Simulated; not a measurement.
# PF (triplet): PBE, BLYP, r2SCAN, B97M-V, PBE0, B3LYP over vertical spin and charge gaps, def2-QZVPP

How well do these functionals follow the top wave-function level for PF (triplet) over vertical spin and charge gaps?

The runs use an electronic-structure code, Gaussian basis; def2-QZVPP, all electrons in the functionals.

The runs, in order: PBE, BLYP, r2SCAN, B97M-V, PBE0, B3LYP, at charge 0, triplet; charge 0, singlet; charge 0, quintet; charge 1, doublet; charge 1, quartet.

2 further runs of the same task are left out: 2 set aside as unsound or not needed.

**1. What is computed**

The geometry is a PBE0/def2-TZVP stationary point (not a proven minimum).

2 atoms, charge 0, spin multiplicity 3.

Atoms are counted from 1 here; the program's logs count them from 0.

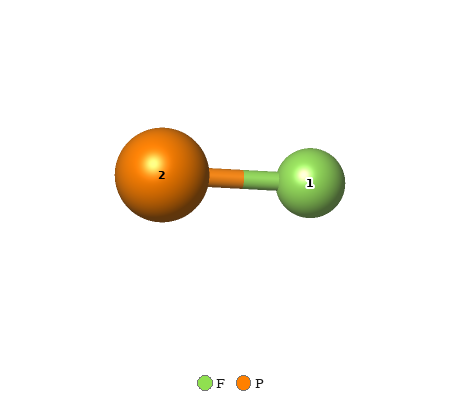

The structure; fluorine green, phosphorus orange; atoms are numbered from 1 in the order of the file.

No dispersion term is added; B97M-V holds VV10 nonlocal correlation. B3LYP takes the VWN-RPA correlation.

The geometry shown and the zero of energy belong to the point charge 0, triplet. The yardstick, UCCSD(T), and other wave-function levels (R restricted, U unrestricted, valence and pair active spaces) come from earlier runs.

**2. PBE, charge 0, triplet**

Input file in.yaml:

```yaml
crystal:
  periodic: [false, false, false]
  atoms:
    - {symbol: F, position_ang: [0.000000, 0.000000, 0.000000]}
    - {symbol: P, position_ang: [0.000000, 0.000000, 1.593400]}
basis:
  gaussian: {orbitals: "def2-QZVPP.json"}
magnetization: {spin_polarized: true, initial_magnetization: 2}
hamiltonian: {xc: {name: PBE}}
output: {orbitals: {seedname: orbitals}}
```

Run with:

```
dft run in.yaml --threads 1 --pin off --events-out ev --progress --plain --max-ram 2393MiB
```

Output:

```text
Functional definition: PBE
  name "PBE"
  cite "Perdew, Burke & Ernzerhof, Phys. Rev. Lett. 77, 3865 (1996) doi:10.1103/PhysRevLett.77.3865"
  parent pbe
  parameter kappa = 0.804
  parameter beta = 0.06672455060314922
  exchange = pbe_x(kappa = kappa, mu = beta*pi^2/3)
  correlation = pbe_c(beta = beta)
529 factors; their error is unknown
mean field evaluation 1: about -11998.5464 eV, gradient 2.0e1 eV
mean field evaluation 2: about -11991.5757 eV, gradient 5.2e1 eV
mean field evaluation 4: about -11999.6036 eV, gradient 1.0e0 eV
mean field evaluation 8: about -11999.6041 eV, gradient 1.8e-2 eV
mean field -11999.60408021 eV, -440.9773163240 hartree, gradient 3.2e-5 eV, S^2 2.005250; 0 other end points of the search recorded, 0 dependent functions left out
reference -11999.60411053 eV, -440.9773174381 hartree; 13, 11 occupied and 114, 116 virtual orbitals, 529 factors
Total energy: -11999.60411053 eV, -440.9773174381 hartree
```

Wall time 1.9 s (1 thread of Arm Neoverse V1, shared host).

From the report: ⟨S²⟩ of the determinant 2.005 (pure triplet: 2.00).

**3. PBE, charge 0, singlet**

Changes to in.yaml since step 2:

```diff
@@ -7,3 +7,3 @@
   gaussian: {orbitals: "def2-QZVPP.json"}
-magnetization: {spin_polarized: true, initial_magnetization: 2}
+magnetization: {spin_polarized: true, initial_magnetization: 0}
 hamiltonian: {xc: {name: PBE}}
```

The command is unchanged.

Output, cut to the lines that bear on the results:

```text
Functional definition: PBE
  name "PBE"
  cite "Perdew, Burke & Ernzerhof, Phys. Rev. Lett. 77, 3865 (1996) doi:10.1103/PhysRevLett.77.3865"
  parent pbe
[...]
529 factors; their error is unknown
[...]
mean field -11999.30524111 eV, -440.9663341897 hartree, gradient 2.1e-5 eV, S^2 1.010832; 5 other end points of the search recorded, 0 dependent functions left out
reference -11999.30526884 eV, -440.9663352087 hartree; 12, 12 occupied and 115, 115 virtual orbitals, 529 factors
Total energy: -11999.30526884 eV, -440.9663352087 hartree
```

It took 8.5 s on 1 thread of Arm Neoverse V1, shared host.

From the report: ⟨S²⟩ of the determinant 1.011 (pure singlet: 0.00). The determinant is far from a pure spin state, so its energy mixes those of several spin states (harmless only where they are near-degenerate, as at dissociation).

From charge 0, triplet: +6.9 kcal/mol.

**4. PBE, charge 0, quintet**

Changes to in.yaml since step 3:

```diff
@@ -7,3 +7,3 @@
   gaussian: {orbitals: "def2-QZVPP.json"}
-magnetization: {spin_polarized: true, initial_magnetization: 0}
+magnetization: {spin_polarized: true, initial_magnetization: 4}
 hamiltonian: {xc: {name: PBE}}
```

Launched as before.

Output, cut to the lines that bear on the results:

```text
Functional definition: PBE
  name "PBE"
  cite "Perdew, Burke & Ernzerhof, Phys. Rev. Lett. 77, 3865 (1996) doi:10.1103/PhysRevLett.77.3865"
  parent pbe
[...]
529 factors; their error is unknown
[...]
mean field -11992.31316845 eV, -440.7093802587 hartree, gradient 1.1e-5 eV, S^2 6.001685; 0 other end points of the search recorded, 0 dependent functions left out
reference -11992.31320080 eV, -440.7093814475 hartree; 14, 10 occupied and 113, 117 virtual orbitals, 529 factors
Total energy: -11992.31320080 eV, -440.7093814475 hartree
```

Run time: 2 s. Hardware: 1 thread of Arm Neoverse V1, shared host.

From the report: ⟨S²⟩ of the determinant 6.002 (pure quintet: 6.00).

From charge 0, triplet: +168.1 kcal/mol.

**5. PBE, charge 1, doublet**

Changes to in.yaml since step 4:

```diff
@@ -7,3 +7,4 @@
   gaussian: {orbitals: "def2-QZVPP.json"}
-magnetization: {spin_polarized: true, initial_magnetization: 4}
+total_charge: 1
+magnetization: {spin_polarized: true, initial_magnetization: 1}
 hamiltonian: {xc: {name: PBE}}
```

Launched as before.

Output, cut to the lines that bear on the results:

```text
Functional definition: PBE
  name "PBE"
  cite "Perdew, Burke & Ernzerhof, Phys. Rev. Lett. 77, 3865 (1996) doi:10.1103/PhysRevLett.77.3865"
  parent pbe
[...]
529 factors; their error is unknown
[...]
mean field -11989.94951337 eV, -440.6225175368 hartree, gradient 4.2e-5 eV, S^2 0.754457; 1 other end points of the search recorded, 0 dependent functions left out
reference -11989.94954448 eV, -440.6225186801 hartree; 12, 11 occupied and 115, 116 virtual orbitals, 529 factors
Total energy: -11989.94954448 eV, -440.6225186801 hartree
```

Run time: 2.6 s. Hardware: 1 thread of Arm Neoverse V1, shared host.

From the report: ⟨S²⟩ of the determinant 0.754 (pure doublet: 0.75).

From charge 0, triplet: +222.6 kcal/mol.

**6. PBE, charge 1, quartet**

Changes to in.yaml since step 5:

```diff
@@ -8,3 +8,3 @@
 total_charge: 1
-magnetization: {spin_polarized: true, initial_magnetization: 1}
+magnetization: {spin_polarized: true, initial_magnetization: 3}
 hamiltonian: {xc: {name: PBE}}
```

Launched as before.

Output, cut to the lines that bear on the results:

```text
Functional definition: PBE
  name "PBE"
  cite "Perdew, Burke & Ernzerhof, Phys. Rev. Lett. 77, 3865 (1996) doi:10.1103/PhysRevLett.77.3865"
  parent pbe
[...]
529 factors; their error is unknown
[...]
mean field -11985.53417595 eV, -440.4602568793 hartree, gradient 4.1e-5 eV, S^2 3.751598; 3 other end points of the search recorded, 0 dependent functions left out
reference -11985.53421040 eV, -440.4602581454 hartree; 13, 10 occupied and 114, 117 virtual orbitals, 529 factors
Total energy: -11985.53421040 eV, -440.4602581454 hartree
```

Run time: 3.6 s. Hardware: 1 thread of Arm Neoverse V1, shared host.

From the report: ⟨S²⟩ of the determinant 3.752 (pure quartet: 3.75).

From charge 0, triplet: +324.5 kcal/mol.

**7. BLYP, charge 0, triplet**

Input file in.yaml:

```yaml
crystal:
  periodic: [false, false, false]
  atoms:
    - {symbol: F, position_ang: [0.000000, 0.000000, 0.000000]}
    - {symbol: P, position_ang: [0.000000, 0.000000, 1.593400]}
basis:
  gaussian: {orbitals: "def2-QZVPP.json"}
magnetization: {spin_polarized: true, initial_magnetization: 2}
hamiltonian: {xc: {name: BLYP}}
```

The command is unchanged.

Output, cut to the lines that bear on the results:

```text
Functional definition: BLYP
  name "BLYP"
  cite "Becke, Phys. Rev. A 38, 3098 (1988) doi:10.1103/PhysRevA.38.3098"
  cite "Lee, Yang & Parr, Phys. Rev. B 37, 785 (1988) doi:10.1103/PhysRevB.37.785"
[...]
529 factors; their error is unknown
[...]
mean field -12006.46689326 eV, -441.2295200517 hartree, gradient 2.7e-5 eV, S^2 2.004098; 0 other end points of the search recorded, 0 dependent functions left out
reference -12006.46711320 eV, -441.2295281344 hartree; 13, 11 occupied and 114, 116 virtual orbitals, 529 factors
Total energy: -12006.46711320 eV, -441.2295281344 hartree
```

Run time: 1.8 s. Hardware: 1 thread of Arm Neoverse V1, shared host.

From the report: ⟨S²⟩ of the determinant 2.004 (pure triplet: 2.00).

**8. BLYP, charge 0, singlet**

Changes to in.yaml since step 7:

```diff
@@ -7,3 +7,3 @@
   gaussian: {orbitals: "def2-QZVPP.json"}
-magnetization: {spin_polarized: true, initial_magnetization: 2}
+magnetization: {spin_polarized: true, initial_magnetization: 0}
 hamiltonian: {xc: {name: BLYP}}
```

Same command.

Output, cut to the lines that bear on the results:

```text
Functional definition: BLYP
  name "BLYP"
  cite "Becke, Phys. Rev. A 38, 3098 (1988) doi:10.1103/PhysRevA.38.3098"
  cite "Lee, Yang & Parr, Phys. Rev. B 37, 785 (1988) doi:10.1103/PhysRevB.37.785"
[...]
529 factors; their error is unknown
[...]
mean field -12006.22304677 eV, -441.2205588585 hartree, gradient 1.9e-5 eV, S^2 1.008643; 7 other end points of the search recorded, 0 dependent functions left out
reference -12006.22326314 eV, -441.2205668099 hartree; 12, 12 occupied and 115, 115 virtual orbitals, 529 factors
Total energy: -12006.22326314 eV, -441.2205668099 hartree
```

Run time: 10 s. Hardware: 1 thread of Arm Neoverse V1, shared host.

From the report: ⟨S²⟩ of the determinant 1.009 (pure singlet: 0.00). The determinant is far from a pure spin state, so its energy mixes those of several spin states (harmless only where they are near-degenerate, as at dissociation).

From charge 0, triplet: +5.6 kcal/mol.

**9. BLYP, charge 0, quintet**

Changes to in.yaml since step 8:

```diff
@@ -7,3 +7,3 @@
   gaussian: {orbitals: "def2-QZVPP.json"}
-magnetization: {spin_polarized: true, initial_magnetization: 0}
+magnetization: {spin_polarized: true, initial_magnetization: 4}
 hamiltonian: {xc: {name: BLYP}}
```

Same command.

Output, cut to the lines that bear on the results:

```text
Functional definition: BLYP
  name "BLYP"
  cite "Becke, Phys. Rev. A 38, 3098 (1988) doi:10.1103/PhysRevA.38.3098"
  cite "Lee, Yang & Parr, Phys. Rev. B 37, 785 (1988) doi:10.1103/PhysRevB.37.785"
[...]
529 factors; their error is unknown
[...]
mean field -11998.79533644 eV, -440.9475955387 hartree, gradient 1.3e-5 eV, S^2 6.001882; 3 other end points of the search recorded, 0 dependent functions left out
reference -11998.79556791 eV, -440.9476040448 hartree; 14, 10 occupied and 113, 117 virtual orbitals, 529 factors
Total energy: -11998.79556791 eV, -440.9476040448 hartree
```

It took 3.7 s on 1 thread of Arm Neoverse V1, shared host.

From the report: ⟨S²⟩ of the determinant 6.002 (pure quintet: 6.00).

From charge 0, triplet: +176.9 kcal/mol.

**10. BLYP, charge 1, doublet**

Changes to in.yaml since step 9:

```diff
@@ -7,3 +7,4 @@
   gaussian: {orbitals: "def2-QZVPP.json"}
-magnetization: {spin_polarized: true, initial_magnetization: 4}
+total_charge: 1
+magnetization: {spin_polarized: true, initial_magnetization: 1}
 hamiltonian: {xc: {name: BLYP}}
```

Same command.

Output, cut to the lines that bear on the results:

```text
Functional definition: BLYP
  name "BLYP"
  cite "Becke, Phys. Rev. A 38, 3098 (1988) doi:10.1103/PhysRevA.38.3098"
  cite "Lee, Yang & Parr, Phys. Rev. B 37, 785 (1988) doi:10.1103/PhysRevB.37.785"
[...]
529 factors; their error is unknown
[...]
mean field -11997.02134406 eV, -440.8824025212 hartree, gradient 3.3e-5 eV, S^2 0.753545; 1 other end points of the search recorded, 0 dependent functions left out
reference -11997.02157557 eV, -440.8824110287 hartree; 12, 11 occupied and 115, 116 virtual orbitals, 529 factors
Total energy: -11997.02157557 eV, -440.8824110287 hartree
```

It took 2.8 s on 1 thread of Arm Neoverse V1, shared host.

From the report: ⟨S²⟩ of the determinant 0.754 (pure doublet: 0.75).

From charge 0, triplet: +217.8 kcal/mol.

**11. BLYP, charge 1, quartet**

Changes to in.yaml since step 10:

```diff
@@ -8,3 +8,3 @@
 total_charge: 1
-magnetization: {spin_polarized: true, initial_magnetization: 1}
+magnetization: {spin_polarized: true, initial_magnetization: 3}
 hamiltonian: {xc: {name: BLYP}}
```

Launched as before.

Output, cut to the lines that bear on the results:

```text
Functional definition: BLYP
  name "BLYP"
  cite "Becke, Phys. Rev. A 38, 3098 (1988) doi:10.1103/PhysRevA.38.3098"
  cite "Lee, Yang & Parr, Phys. Rev. B 37, 785 (1988) doi:10.1103/PhysRevB.37.785"
[...]
529 factors; their error is unknown
[...]
mean field -11992.32070548 eV, -440.7096572394 hartree, gradient 1.6e-5 eV, S^2 3.751864; 4 other end points of the search recorded, 0 dependent functions left out
reference -11992.32093900 eV, -440.7096658211 hartree; 13, 10 occupied and 114, 117 virtual orbitals, 529 factors
Total energy: -11992.32093900 eV, -440.7096658211 hartree
```

Wall time 4.1 s (1 thread of Arm Neoverse V1, shared host).

From the report: ⟨S²⟩ of the determinant 3.752 (pure quartet: 3.75).

From charge 0, triplet: +326.2 kcal/mol.

**12. r2SCAN, charge 0, triplet**

Input file in.yaml:

```yaml
crystal:
  periodic: [false, false, false]
  atoms:
    - {symbol: F, position_ang: [0.000000, 0.000000, 0.000000]}
    - {symbol: P, position_ang: [0.000000, 0.000000, 1.593400]}
basis:
  gaussian: {orbitals: "def2-QZVPP.json"}
magnetization: {spin_polarized: true, initial_magnetization: 2}
hamiltonian: {xc: {name: r2SCAN}}
```

Launched as before.

Output, cut to the lines that bear on the results:

```text
Functional definition: r2SCAN
  name "r2SCAN"
  cite "Furness, Kaplan, Ning, Perdew & Sun, J. Phys. Chem. Lett. 11, 8208 (2020) doi:10.1021/acs.jpclett.0c02405"
  cite "Furness, Kaplan, Ning, Perdew & Sun, J. Phys. Chem. Lett. 11, 9248 (2020) doi:10.1021/acs.jpclett.0c03077"
  parent r2scan
[...]
529 factors; their error is unknown
[...]
mean field -12004.56156529 eV, -441.1595005404 hartree, gradient 7.2e-5 eV, S^2 2.014193; 0 other end points of the search recorded, 0 dependent functions left out
reference -12004.56157604 eV, -441.1595009353 hartree; 13, 11 occupied and 114, 116 virtual orbitals, 529 factors
Total energy: -12004.56157604 eV, -441.1595009353 hartree
```

It took 4.5 s on 1 thread of Arm Neoverse V1, shared host.

From the report: ⟨S²⟩ of the determinant 2.014 (pure triplet: 2.00).

**13. r2SCAN, charge 0, singlet**

Changes to in.yaml since step 12:

```diff
@@ -7,3 +7,3 @@
   gaussian: {orbitals: "def2-QZVPP.json"}
-magnetization: {spin_polarized: true, initial_magnetization: 2}
+magnetization: {spin_polarized: true, initial_magnetization: 0}
 hamiltonian: {xc: {name: r2SCAN}}
```

The command is unchanged.

Output, cut to the lines that bear on the results:

```text
Functional definition: r2SCAN
  name "r2SCAN"
  cite "Furness, Kaplan, Ning, Perdew & Sun, J. Phys. Chem. Lett. 11, 8208 (2020) doi:10.1021/acs.jpclett.0c02405"
  cite "Furness, Kaplan, Ning, Perdew & Sun, J. Phys. Chem. Lett. 11, 9248 (2020) doi:10.1021/acs.jpclett.0c03077"
  parent r2scan
[...]
529 factors; their error is unknown
[...]
mean field -12004.25390040 eV, -441.1481940640 hartree, gradient 1.8e-5 eV, S^2 1.023123; 4 other end points of the search recorded, 0 dependent functions left out
reference -12004.25391098 eV, -441.1481944529 hartree; 12, 12 occupied and 115, 115 virtual orbitals, 529 factors
Total energy: -12004.25391098 eV, -441.1481944529 hartree
```

Wall time 18 s (1 thread of Arm Neoverse V1, shared host).

From the report: ⟨S²⟩ of the determinant 1.023 (pure singlet: 0.00). The determinant is far from a pure spin state, so its energy mixes those of several spin states (harmless only where they are near-degenerate, as at dissociation).

From charge 0, triplet: +7.1 kcal/mol.

**14. r2SCAN, charge 0, quintet**

Changes to in.yaml since step 13:

```diff
@@ -7,3 +7,3 @@
   gaussian: {orbitals: "def2-QZVPP.json"}
-magnetization: {spin_polarized: true, initial_magnetization: 0}
+magnetization: {spin_polarized: true, initial_magnetization: 4}
 hamiltonian: {xc: {name: r2SCAN}}
```

The command is unchanged.

Output, cut to the lines that bear on the results:

```text
Functional definition: r2SCAN
  name "r2SCAN"
  cite "Furness, Kaplan, Ning, Perdew & Sun, J. Phys. Chem. Lett. 11, 8208 (2020) doi:10.1021/acs.jpclett.0c02405"
  cite "Furness, Kaplan, Ning, Perdew & Sun, J. Phys. Chem. Lett. 11, 9248 (2020) doi:10.1021/acs.jpclett.0c03077"
  parent r2scan
[...]
529 factors; their error is unknown
[...]
mean field -11997.53468313 eV, -440.9012673841 hartree, gradient 4.4e-5 eV, S^2 6.004063; 0 other end points of the search recorded, 0 dependent functions left out
reference -11997.53469478 eV, -440.9012678122 hartree; 14, 10 occupied and 113, 117 virtual orbitals, 529 factors
Total energy: -11997.53469478 eV, -440.9012678122 hartree
```

Wall time 4.8 s (1 thread of Arm Neoverse V1, shared host).

From the report: ⟨S²⟩ of the determinant 6.004 (pure quintet: 6.00).

From charge 0, triplet: +162.0 kcal/mol.

**15. r2SCAN, charge 1, doublet**

Changes to in.yaml since step 14:

```diff
@@ -7,3 +7,4 @@
   gaussian: {orbitals: "def2-QZVPP.json"}
-magnetization: {spin_polarized: true, initial_magnetization: 4}
+total_charge: 1
+magnetization: {spin_polarized: true, initial_magnetization: 1}
 hamiltonian: {xc: {name: r2SCAN}}
```

Same command.

Output, cut to the lines that bear on the results:

```text
Functional definition: r2SCAN
  name "r2SCAN"
  cite "Furness, Kaplan, Ning, Perdew & Sun, J. Phys. Chem. Lett. 11, 8208 (2020) doi:10.1021/acs.jpclett.0c02405"
  cite "Furness, Kaplan, Ning, Perdew & Sun, J. Phys. Chem. Lett. 11, 9248 (2020) doi:10.1021/acs.jpclett.0c03077"
  parent r2scan
[...]
529 factors; their error is unknown
[...]
mean field -11994.68637381 eV, -440.7965939471 hartree, gradient 2.4e-5 eV, S^2 0.759248; 1 other end points of the search recorded, 0 dependent functions left out
reference -11994.68638419 eV, -440.7965943287 hartree; 12, 11 occupied and 115, 116 virtual orbitals, 529 factors
Total energy: -11994.68638419 eV, -440.7965943287 hartree
```

Wall time 6.5 s (1 thread of Arm Neoverse V1, shared host).

From the report: ⟨S²⟩ of the determinant 0.759 (pure doublet: 0.75).

From charge 0, triplet: +227.7 kcal/mol.

**16. r2SCAN, charge 1, quartet**

Changes to in.yaml since step 15:

```diff
@@ -8,3 +8,3 @@
 total_charge: 1
-magnetization: {spin_polarized: true, initial_magnetization: 1}
+magnetization: {spin_polarized: true, initial_magnetization: 3}
 hamiltonian: {xc: {name: r2SCAN}}
```

Launched as before.

Output, cut to the lines that bear on the results:

```text
Functional definition: r2SCAN
  name "r2SCAN"
  cite "Furness, Kaplan, Ning, Perdew & Sun, J. Phys. Chem. Lett. 11, 8208 (2020) doi:10.1021/acs.jpclett.0c02405"
  cite "Furness, Kaplan, Ning, Perdew & Sun, J. Phys. Chem. Lett. 11, 9248 (2020) doi:10.1021/acs.jpclett.0c03077"
  parent r2scan
[...]
529 factors; their error is unknown
[...]
mean field -11990.66648674 eV, -440.6488658221 hartree, gradient 4.0e-5 eV, S^2 3.754002; 0 other end points of the search recorded, 0 dependent functions left out
reference -11990.66649853 eV, -440.6488662554 hartree; 13, 10 occupied and 114, 117 virtual orbitals, 529 factors
Total energy: -11990.66649853 eV, -440.6488662554 hartree
```

It took 4.9 s on 1 thread of Arm Neoverse V1, shared host.

From the report: ⟨S²⟩ of the determinant 3.754 (pure quartet: 3.75).

From charge 0, triplet: +320.4 kcal/mol.

**17. B97M-V, charge 0, triplet**

Input file in.yaml:

```yaml
crystal:
  periodic: [false, false, false]
  atoms:
    - {symbol: F, position_ang: [0.000000, 0.000000, 0.000000]}
    - {symbol: P, position_ang: [0.000000, 0.000000, 1.593400]}
basis:
  gaussian: {orbitals: "def2-QZVPP.json"}
magnetization: {spin_polarized: true, initial_magnetization: 2}
hamiltonian: {xc: {name: B97M-V}}
```

The command is unchanged.

Output, cut to the lines that bear on the results:

```text
Functional definition: B97M-V
  name "B97M-V"
  cite "Mardirossian & Head-Gordon, J. Chem. Phys. 142, 074111 (2015) doi:10.1063/1.4907719"
  cite "Becke, J. Chem. Phys. 107, 8554 (1997) doi:10.1063/1.475007"
  cite "Vydrov & Van Voorhis, J. Chem. Phys. 133, 244103 (2010) doi:10.1063/1.3521275"
  # Of w^i u^j: cxij and so on, Table III.
[...]
  gx(w, u) = cx00 + cx01*u + cx02*u^2 + (cx10 + cx11*u)*w
[...]
  gos(w, u) = cos00 + cos01*u + cos03*u^3 + cos10*w + cos32*w^3*u^2
[...]
      + integral(e_c_pw_mod_opposite_spin*gos(b97_w_opposite, b97_u_opposite)) + vv10(b, c)
529 factors; their error is unknown
[...]
mean field -12002.76852040 eV, -441.0936073562 hartree, gradient 8.6e-6 eV, S^2 2.008842; 0 other end points of the search recorded, 0 dependent functions left out
reference -12002.76856388 eV, -441.0936089540 hartree; 13, 11 occupied and 114, 116 virtual orbitals, 529 factors
Total energy: -12002.76856388 eV, -441.0936089540 hartree
```

Wall time 6.5 s (1 thread of Arm Neoverse V1, shared host).

From the report: ⟨S²⟩ of the determinant 2.009 (pure triplet: 2.00).

**18. B97M-V, charge 0, singlet**

Changes to in.yaml since step 17:

```diff
@@ -7,3 +7,3 @@
   gaussian: {orbitals: "def2-QZVPP.json"}
-magnetization: {spin_polarized: true, initial_magnetization: 2}
+magnetization: {spin_polarized: true, initial_magnetization: 0}
 hamiltonian: {xc: {name: B97M-V}}
```

The command is unchanged.

Output, cut to the lines that bear on the results:

```text
Functional definition: B97M-V
  name "B97M-V"
  cite "Mardirossian & Head-Gordon, J. Chem. Phys. 142, 074111 (2015) doi:10.1063/1.4907719"
  cite "Becke, J. Chem. Phys. 107, 8554 (1997) doi:10.1063/1.475007"
  cite "Vydrov & Van Voorhis, J. Chem. Phys. 133, 244103 (2010) doi:10.1063/1.3521275"
  # Of w^i u^j: cxij and so on, Table III.
[...]
  gx(w, u) = cx00 + cx01*u + cx02*u^2 + (cx10 + cx11*u)*w
[...]
  gos(w, u) = cos00 + cos01*u + cos03*u^3 + cos10*w + cos32*w^3*u^2
[...]
      + integral(e_c_pw_mod_opposite_spin*gos(b97_w_opposite, b97_u_opposite)) + vv10(b, c)
529 factors; their error is unknown
[...]
mean field -12002.35549611 eV, -441.0784289933 hartree, gradient 4.8e-5 eV, S^2 1.009299; 7 other end points of the search recorded, 0 dependent functions left out
reference -12002.35553659 eV, -441.0784304809 hartree; 12, 12 occupied and 115, 115 virtual orbitals, 529 factors
Total energy: -12002.35553659 eV, -441.0784304809 hartree
```

Run time: 41 s. Hardware: 1 thread of Arm Neoverse V1, shared host; peak memory 0.27 GiB.

From the report: ⟨S²⟩ of the determinant 1.009 (pure singlet: 0.00). The determinant is far from a pure spin state, so its energy mixes those of several spin states (harmless only where they are near-degenerate, as at dissociation).

From charge 0, triplet: +9.5 kcal/mol.

(Continued in part 2 of 2.)
